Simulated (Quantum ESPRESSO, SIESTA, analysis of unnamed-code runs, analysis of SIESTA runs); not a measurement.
# CaF2 (Fm-3m):Al_Ca, a ladder of methods on one cell (SIESTA), part 3 of 3

Question: at which Fermi levels does Al_Ca in CaF2 (Fm-3m) change its charge, and how much of the answer depends on the k-points? The model is a cell of 81 host atoms with 1 Ca taken out and 1 Al put in.

SIESTA 5.4.2; SIESTA numerical-orbital DFT, PBEsol, DZP basis, PseudoDojo 0.4.1 potentials converted to PSML; charged supercells in a uniform background, point-charge correction with alignment at far sites.

So far. Step 3 (Relaxing each charge state): Against the host's sites the lattice moves most at charge +1 (0.33 Å); the smallest move among the states is 0.10 Å. Step 4 (Corrections and levels): So at this level: (+1/0) at 5.55 eV (5.89 without the correction), in a gap of 6.52 eV.

## (5) SIESTA, PBEsol, DZP, 2×2×2

Level of this step: SIESTA numerical-orbital DFT, PBEsol, DZP basis, PseudoDojo 0.4.1 potentials converted to PSML; single point of a defect supercell at fixed charge in a uniform background (SIESTA).

The k-points change from one point at (¼, ¼, ¼) to 2×2×2 shifted by half a step on the same structures. A defect state disperses through its periodic images, and a carrier in a host band fills it differently at other k-points; both move the energies of the states that hold these electrons.

defect.fdf reads:

```
SystemName                      Ca26AlF54
SystemLabel                     defect
NumberOfSpecies                 3
NumberOfAtoms                   81
%block ChemicalSpeciesLabel
  1   20 Ca
  2    9 F
  3   13 Al
%endblock ChemicalSpeciesLabel
LatticeConstant                 1.0 Ang
%block LatticeVectors
     0.000474000     8.266131000     8.266131000
     8.266131000     0.000474000     8.266131000
     8.266131000     8.266131000     0.000474000
%endblock LatticeVectors
AtomicCoordinatesFormat         Fractional
%block AtomicCoordinatesAndAtomicSpecies
     0.001074779    -0.001072056    -0.001070604  1
     0.250376748     0.249866202     0.249456918  2
[... 24 atom lines left out ...]
     0.117590900     0.739375593     0.737766042  2
[... 13 atom lines left out ...]
     0.553051454     0.592628344     0.594319196  2
[... 3 atom lines left out ...]
     0.406356404     0.445372057     0.740428215  2
[... 5 atom lines left out ...]
     0.405340939     0.739623017     0.449250576  2
     0.334347491     0.667505158     0.666168059  3
[... 1 atom line left out ...]
     0.406497972     0.740368589     0.740017256  2
[... 26 atom lines left out ...]
     0.750643326     0.749545289     0.749749024  2
%endblock AtomicCoordinatesAndAtomicSpecies
%block kgrid.MonkhorstPack
    2   0   0  0.50
    0   2   0  0.50
    0   0   2  0.50
%endblock kgrid.MonkhorstPack
XC.Functional                   GGA
XC.Authors                      PBEsol
PAO.BasisSize                   DZP
PAO.EnergyShift                 0.005 Ry
Mesh.Cutoff                     300 Ry
NetCharge                       1.0
OccupationFunction              FD
ElectronicTemperature           0.01 eV
MaxSCFIterations                150
SCF.MustConverge                true
SCF.Mixer.Method                Pulay
SCF.Mixer.Weight                0.2
SCF.Mixer.History               10
SCF.DM.Tolerance                1.0e-4
SCF.H.Tolerance                 1.0e-3 eV
WriteForces                     true
Charge.Mulliken                 end
SaveRho                         true
SaveElectrostaticPotential      true
Charge.Hirshfeld                end
Charge.Voronoi                  end
```

Command:

```bash
> OMP_NUM_THREADS=1 siesta defect.fdf > defect.out
```

What it wrote:

```text
Version         : 5.4.2

                           ***********************
                           *  WELCOME TO SIESTA  *
                           ***********************

[...]
reinit: Reading from file defect.fdf

reinit: -----------------------------------------------------------------------
reinit: System Name: Ca26AlF54
reinit: -----------------------------------------------------------------------
reinit: System Label: defect
reinit: -----------------------------------------------------------------------

initatom: Reading input for the pseudopotentials and atomic orbitals ----------
Species number:   1 Atomic number:   20 Label: Ca
Species number:   2 Atomic number:    9 Label: F
Species number:   3 Atomic number:   13 Label: Al

[... pseudopotential checks and orbital generation ...]

prinput: Basis input

PAO.BasisType split

%block ChemicalSpeciesLabel
    1   20 Ca                      # Species index, atomic number, species label
    2    9 F                       # Species index, atomic number, species label
    3   13 Al                      # Species index, atomic number, species label
%endblock ChemicalSpeciesLabel

%block PAO.Basis                 # Define Basis set
# WARNING: This information might be incomplete!
Ca                    4                    # Species label, number of l-shells
 n=3   0   1                         # n, l, Nzeta
   3.400
   1.000
 n=4   0   2                         # n, l, Nzeta
   9.113      6.702
   1.000      1.000
 n=3   1   1                         # n, l, Nzeta
   3.897
   1.000
 n=4   1   1                         # n, l, Nzeta
   9.113
   1.000
F                     2                    # Species label, number of l-shells
 n=2   0   2                         # n, l, Nzeta
   3.462      2.100
[...]
3    0.003430    0.004116    0.004197
[...]
80   -0.008627   -0.001561   -0.000913
    81   -0.002656    0.002299    0.001309
   Tot    0.038750    0.026116   -0.020412
   Max    0.034889
   Res    0.007766    sqrt( Sum f_i^2 / 3N )
   Max    0.034889    constrained
[...]
Stress tensor Voigt[x,y,z,yz,xz,xy] (kbar):        9.83       10.01        9.94        0.06       -0.70       -0.23
(Free)E + p*V (eV/cell)   -63630.7600
Target enthalpy (eV/cell)   -63623.7615
[...]
siesta: Final energy (eV):
siesta:  Band Struct. =  -13504.289270
siesta:       Kinetic =   33194.084363
siesta:       Hartree =   16520.829849
siesta:         Exch. =  -12294.114440
siesta:         Corr. =    -898.907458
siesta:   Exch.-corr. =  -13193.021898
siesta:  Ion-electron =  -65713.058707
siesta:       Ion-ion =  -34432.595091
siesta:         Total =  -63623.761484
siesta:         Fermi =      -5.169609
[...]
siesta: Stress tensor (static) (eV/Ang**3):
siesta:     0.006138   -0.000141   -0.000435
siesta:    -0.000141    0.006246    0.000036
siesta:    -0.000435    0.000036    0.006204
[...]
siesta: Cell volume =       1129.534472 Ang**3
[...]
siesta: Pressure (static):
siesta:                Solid            Molecule  Units
siesta:          -0.00006748         -0.00006601  Ry/Bohr**3
siesta:          -0.00619589         -0.00606090  eV/Ang**3
siesta:          -9.92690720         -9.71063877  kBar
[...]
mulliken: Qtot =      640.000

Mulliken Atomic Populations:
Atom #   charge [q] valence [e]  Species
     1     1.284645    8.715355  Ca
     2    -0.644632    7.644632  F
     3    -0.642382    7.642382  F
     4     1.285395    8.714605  Ca
     5    -0.644863    7.644863  F
[...]
7     1.332931    8.667069  Ca
[...]
52     0.595610    2.404390  Al
[...]
76     1.334361    8.665639  Ca
[...]
79     1.333280    8.666720  Ca
    80    -0.643796    7.643796  F
    81    -0.643732    7.643732  F
 Total     1.000000

[...]
Job completed
```

Hardware: 1 MPI rank of Arm Neoverse V2, shared host.

On the kept structures the largest force at this level is 0.08 eV/Å, so they are close to rest here too.

By state, in eV; the first energy still holds the atoms taken out or put in:

| charge | moment (μB) | energy over the host, electrons at the valence top | point-charge term | potential shift at far sites | its spread | correction |
| --- | --- | --- | --- | --- | --- | --- |
| 0 | 1 | 992.613 | 0.000 | - | - | 0.000 |
| +1 | 0 | 986.698 | 0.247 | 0.090 | 0.052 | 0.337 |

Against the first level the gap goes from 6.52 to 6.52 eV, and the level that moves most, (+1/0), from 5.55 to 5.58 eV. Both gaps come from the dense mesh of the unit cell, so this step does not test the gap.

## (6) Side by side

Gap and levels in eV, each above its own valence top:

| level of method | gap | (+1/0) | runs |
| --- | --- | --- | --- |
| SIESTA, PBEsol, DZP, k = ¼ | 6.52 | 5.55 | relaxations |
| SIESTA, PBEsol, DZP, 2×2×2 | 6.52 | 5.58 | single points |

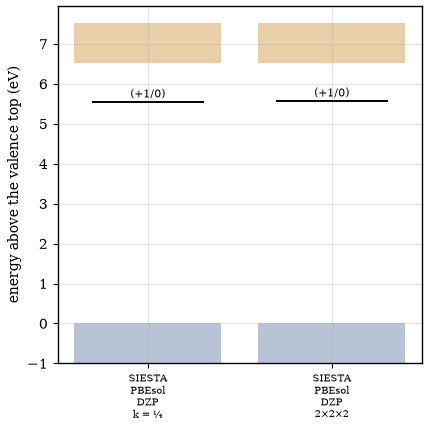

Transition levels between the valence band (below) and the conduction band (above), by level of method.

## (7) What came out

| Item | Value |
| --- | --- |
| gap of the host (SIESTA, PBEsol) | 6.52 eV |
| largest shift of a level that keeps clear of the band edges, SIESTA, PBEsol, DZP, 2×2×2 | 0.03 eV |
| level (plus 1/0), SIESTA, PBEsol, DZP, k = ¼ | 5.55 eV above the valence top |
| level (plus 1/0), SIESTA, PBEsol, DZP, 2×2×2 | 5.58 eV above the valence top |

What this shows: At the level trusted most (SIESTA, PBEsol, DZP, 2×2×2) the charge changes at 5.58 eV (+1/0) above the valence top, in a gap of 6.52 eV. Going to PBEsol, DZP, 2×2×2 moves the levels that keep clear of the band edges by at most 0.03 eV. Formation energies are not given at the first level: a reference phase is missing there, or was set aside because this basis describes it badly (a cell off by over 15 % in volume, or a metal left under stress). Only the charges 0 and +1 were placed; others may be stable too. SIESTA's default basis gives Ca no d functions, which their compounds' conduction bands and lattices need. Limits: PBEsol makes the gap too small and tends to spread out bound carriers.

[Logs are printed without paths, hosts, clocks, repeated set-up lines and the standing remarks that a program may print on its own settings, such as how far it seeks lower states.]

[Hosts, paths, dates, database ids (printed as entryN), source tags and the programs' standing remarks are cut or masked in the printed files.]

[For some hosts the program warned that the k-mesh of the response run may be too coarse for force constants and the static dielectric constant; such warnings are not shown here.]

[Charge tables in the logs are Mulliken or Hirshfeld populations, whose sizes and signs can differ; where basis functions stand at a vacancy, SIESTA counts their charge against the missing atom's valence.]

[In relaxation paths of CP2K, step 0 can be the structure after the first move, since the trajectory file begins there, and the last row can be the final structure solved once more.]

[This study's Quantum ESPRESSO runs used version 7.5.]
